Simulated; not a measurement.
# C₃H₄F₄O: a spread of methods and bases, part 2 of 2

Gaussian basis; the settings change from run to run. Earlier steps stand in the parts before.

### Step 9. rPW86-PBE/x2c-TZVPPall

Set apart from the defaults: atoms shaken by 0.03 Å, D3(BJ) dispersion.

The input, in.yaml:

```yaml
crystal:
  periodic: [false, false, false]
  atoms:
    - {symbol: F, position_ang: [-1.892576, -1.139281, 0.900912]}
    - {symbol: C, position_ang: [-0.642859, -1.121125, 1.307874]}
    - {symbol: C, position_ang: [-0.005822, 0.063008, 0.583205]}
    - {symbol: F, position_ang: [1.318772, 0.268762, 1.187508]}
    - {symbol: O, position_ang: [0.258908, -0.225303, -0.751031]}
    - {symbol: C, position_ang: [0.518620, 0.823097, -1.521522]}
    - {symbol: F, position_ang: [-0.508182, 1.690930, -1.671697]}
    - {symbol: F, position_ang: [0.827730, 0.252461, -2.693587]}
    - {symbol: H, position_ang: [-0.623530, -0.941162, 2.292426]}
    - {symbol: H, position_ang: [-0.154381, -1.998337, 0.960950]}
    - {symbol: H, position_ang: [-0.486453, 0.949628, 0.712754]}
    - {symbol: H, position_ang: [1.443537, 1.309827, -1.275956]}
basis:
  gaussian: {orbitals: x2c-TZVPPall}
hamiltonian: {xc: {name: rPW86-PBE}, dispersion: d3bj}
output: {forces: true}
```

On the command line:

```sh
$ dft run in.yaml --threads 4 --pin off --events-out ev --progress --plain --max-ram 11315MiB
```

The log of the run, cut to the lines that bear on the results:

```text
Functional definition: rPW86-PBE
  name "rPW86-PBE"
  cite "Murray, Lee & Langreth, J. Chem. Theory Comput. 5, 2754 (2009) doi:10.1021/ct900365q"
  cite "Perdew, Burke & Ernzerhof, Phys. Rev. Lett. 77, 3865 (1996) doi:10.1103/PhysRevLett.77.3865"
  parent pbe
[...]
1551 factors; their error is unknown
[...]
mean field -16137.19790353 eV, -593.0310847692 hartree, gradient 8.6e-5 eV, S^2 0.000000; 0 other end points of the search recorded, 0 dependent functions left out
[...]
reference -16137.19799996 eV, -593.0310883130 hartree; 33, 33 occupied and 271, 271 virtual orbitals, 1551 factors
Total energy: -16137.40458335 eV, -593.0386801123 hartree
Relativity: scalar
Atom 0 at    -1.892576    -1.139281     0.900912 Å, force    -4.099349    -0.414059    -1.062161 eV/Å
Atom 1 at    -0.642859    -1.121125     1.307874 Å, force     2.321031     1.099186    -3.404394 eV/Å
Atom 2 at    -0.005822     0.063008     0.583205 Å, force     3.297284    -2.340279     0.471357 eV/Å
Atom 3 at     1.318772     0.268762     1.187508 Å, force    -0.666524    -0.029717     0.088705 eV/Å
Atom 4 at     0.258908    -0.225303    -0.751031 Å, force    -1.734771    -1.773616     1.898850 eV/Å
Atom 5 at     0.518620     0.823097    -1.521522 Å, force     1.918344     0.459302    -1.148818 eV/Å
Atom 6 at    -0.508182     1.690930    -1.671697 Å, force    -0.696297     0.415979     0.059612 eV/Å
Atom 7 at     0.827730     0.252461    -2.693587 Å, force    -0.210936    -0.383214    -2.220879 eV/Å
Atom 8 at    -0.623530    -0.941162     2.292426 Å, force     0.494633     0.351249     3.963757 eV/Å
Atom 9 at    -0.154381    -1.998337     0.960950 Å, force     0.760895    -1.120020     0.119120 eV/Å
Atom 10 at    -0.486453     0.949628     0.712754 Å, force    -1.651583     2.599003     0.360526 eV/Å
Atom 11 at     1.443537     1.309827    -1.275956 Å, force     0.267274     1.136186     0.874325 eV/Å
Dipole moment:     0.013824     0.033411     0.376517 e Å
```

Run time: 9.5 s. Hardware: 4 threads of Arm Neoverse V1, shared host.

Largest force 4.264 eV/Å, dipole 1.82 D.

### Step 10. B3LYP/pcseg-2

This run has charge +1, multiplicity 2, coordinates scaled by 1.25, a grid of angular degree 47.

The input, in.yaml:

```yaml
crystal:
  periodic: [false, false, false]
  atoms:
    - {symbol: F, position_ang: [-2.436635, -1.427158, 1.098800]}
    - {symbol: C, position_ang: [-0.793738, -1.376507, 1.582855]}
    - {symbol: C, position_ang: [0.064854, 0.074265, 0.737058]}
    - {symbol: F, position_ang: [1.613745, 0.265434, 1.464146]}
    - {symbol: O, position_ang: [0.257096, -0.299294, -0.940551]}
    - {symbol: C, position_ang: [0.700498, 1.015556, -1.944768]}
    - {symbol: F, position_ang: [-0.584265, 2.102840, -2.088676]}
    - {symbol: F, position_ang: [1.012012, 0.380558, -3.450766]}
    - {symbol: H, position_ang: [-0.729638, -1.205237, 2.936161]}
    - {symbol: H, position_ang: [-0.179768, -2.543548, 1.225273]}
    - {symbol: H, position_ang: [-0.622188, 1.244920, 0.911723]}
    - {symbol: H, position_ang: [1.794029, 1.699172, -1.488629]}
basis:
  gaussian: {orbitals: pcseg-2, final_grid: {core_spheres: 20, valence_spheres: 16, degree: 47}}
total_charge: 1
magnetization: {spin_polarized: true, initial_magnetization: 1}
hamiltonian: {xc: {name: B3LYP}}
output: {forces: true}
```

The command is unchanged.

The log of the run, cut to the lines that bear on the results:

```text
Functional definition: B3LYP
  name "B3LYP"
  cite "Stephens, Devlin, Chabalowski & Frisch, J. Phys. Chem. 98, 11623 (1994) doi:10.1021/j100096a001"
  cite "Becke, Phys. Rev. A 38, 3098 (1988) doi:10.1103/PhysRevA.38.3098"
  cite "Lee, Yang & Parr, Phys. Rev. B 37, 785 (1988) doi:10.1103/PhysRevB.37.785"
  cite "Vosko, Wilk & Nusair, Can. J. Phys. 58, 1200 (1980) doi:10.1139/p80-159"
[...]
1462 factors; their error is unknown
[...]
mean field -16073.41714497 eV, -590.6871851241 hartree, gradient 7.5e-6 eV, S^2 0.762038; 8 other end points of the search recorded, 0 dependent functions left out
[...]
reference -16073.41744202 eV, -590.6871960406 hartree; 33, 32 occupied and 263, 264 virtual orbitals, 1462 factors
Total energy: -16073.41744202 eV, -590.6871960406 hartree
Atom 0 at    -2.436635    -1.427158     1.098800 Å, force     5.469459     0.496348     1.327908 eV/Å
[...]
Atom 2 at     0.064854     0.074265     0.737058 Å, force    -0.172996     0.782550     2.932480 eV/Å
Atom 3 at     1.613745     0.265434     1.464146 Å, force    -4.866310    -0.618319    -2.909910 eV/Å
Atom 4 at     0.257096    -0.299294    -0.940551 Å, force     0.399955     3.243846     0.577883 eV/Å
Atom 5 at     0.700498     1.015556    -1.944768 Å, force     0.255032     1.876215    -3.207663 eV/Å
Atom 6 at    -0.584265     2.102840    -2.088676 Å, force     4.421475    -4.407425     0.778724 eV/Å
Atom 7 at     1.012012     0.380558    -3.450766 Å, force    -1.518895     2.242368     6.166263 eV/Å
Atom 8 at    -0.729638    -1.205237     2.936161 Å, force    -0.421553    -0.171220    -4.591431 eV/Å
Atom 9 at    -0.179768    -2.543548     1.225273 Å, force    -2.317962     3.926476     0.924979 eV/Å
Atom 10 at    -0.622188     1.244920     0.911723 Å, force     2.429667    -3.539949    -1.000168 eV/Å
Atom 11 at     1.794029     1.699172    -1.488629 Å, force    -3.531999    -2.365713    -1.348267 eV/Å
Dipole moment:     0.563486     0.090903     0.709618 e Å
```

Run time: 60 s. Hardware: 4 threads of Arm Neoverse V1, shared host; peak memory 1.6 GiB.

Largest force 6.735 eV/Å, ⟨S²⟩ 0.762.

### Step 11. All runs side by side

```tsv
level	charge	multiplicity	geometry	functions	energy (eV)	time
CAM-B3LYP/6-31G*	0	1	relaxed	128	-16085.370	9 s
r2SCAN50/pcseg-2	0	1	shaken	296	-16082.397	20 s
wPBEh/STO-3G	0	1	relaxed	44	-15852.221	2.1 s
B97M-V/cc-pVDZ	0	1	relaxed	132	-16086.874	7.5 s
wB97X-V/6-31G*	1	2	relaxed	128	-16072.824	33 s
LC-wPBE/def2-SVPD	0	1	relaxed	207	-16070.863	4.4 s
rPW86-PBE/aug-cc-pVTZ	1	2	shaken	460	-16112.954	2 min
rPW86-PBE/x2c-TZVPPall	0	1	shaken	304	-16137.405	9.5 s
B3LYP/pcseg-2	1	2	scaled	296	-16073.417	60 s
```

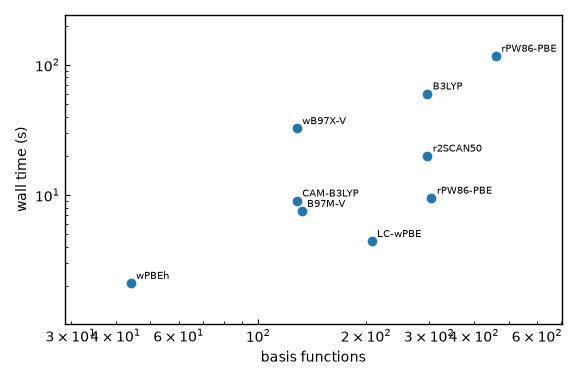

Wall time against the number of basis functions (shared host).

### Step 12. Outcome

What follows sums up all 2 parts.

| quantity | value |
| --- | --- |
| runs | 9 |
| quickest | wPBEh/STO-3G, 2.1 s |
| slowest | rPW86-PBE/aug-cc-pVTZ, 2 min |
| spread of total energies, same state and geometry | 234.7 eV |
| dipole, same state and geometry | 1.37 to 2.36 D |

**Reading.** Run time spans a factor of 55, from wPBEh/STO-3G to rPW86-PBE/aug-cc-pVTZ. The jobs differ in tasks and options as well as level. Total energies at one charge and spin differ by 235 eV between levels, so only differences within one level mean anything. At the PBE0-D4/def2-TZVP geometry and in the same state, the sound runs without point charges leave forces up to 4.53 eV/Å (wPBEh/STO-3G), against 9.2 eV/Å where the atoms were moved. At that geometry and state the dipole changes by 72 % between the lowest and highest value.
